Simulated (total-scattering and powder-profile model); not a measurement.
# Distances between atoms in CoO: the function G(r)

CoO (space group Fm3̄m, No. 225), a = 4.263 Å. Total scattering of X-rays by this structure would give the G(r) below, computed and cut at Q = 22 Å⁻¹.

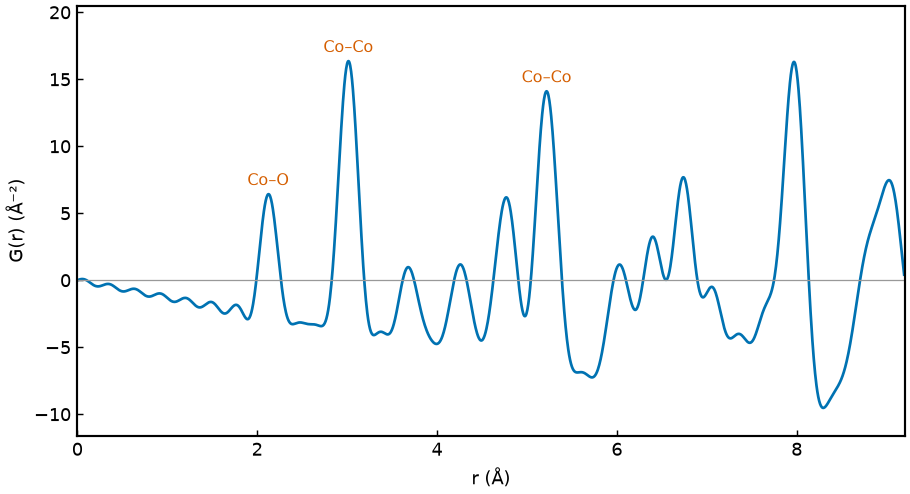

Co–O pairs make the first peak, at 2.13 Å. In the structure Co has six O neighbours at 2.13 Å. Next come Co–Co pairs at 3.01 Å and O–O pairs at 3.01 Å. With X-rays a pair counts by the product of its electrons: Co–Co weighs 11 times as much as O–O. Below the first distance there are no pairs, so G(r) falls along −4πρ₀r, here with ρ₀ = 0.103 atoms/Å³; the ripples on that line and between the peaks come from the cut at Q = 22 Å⁻¹.
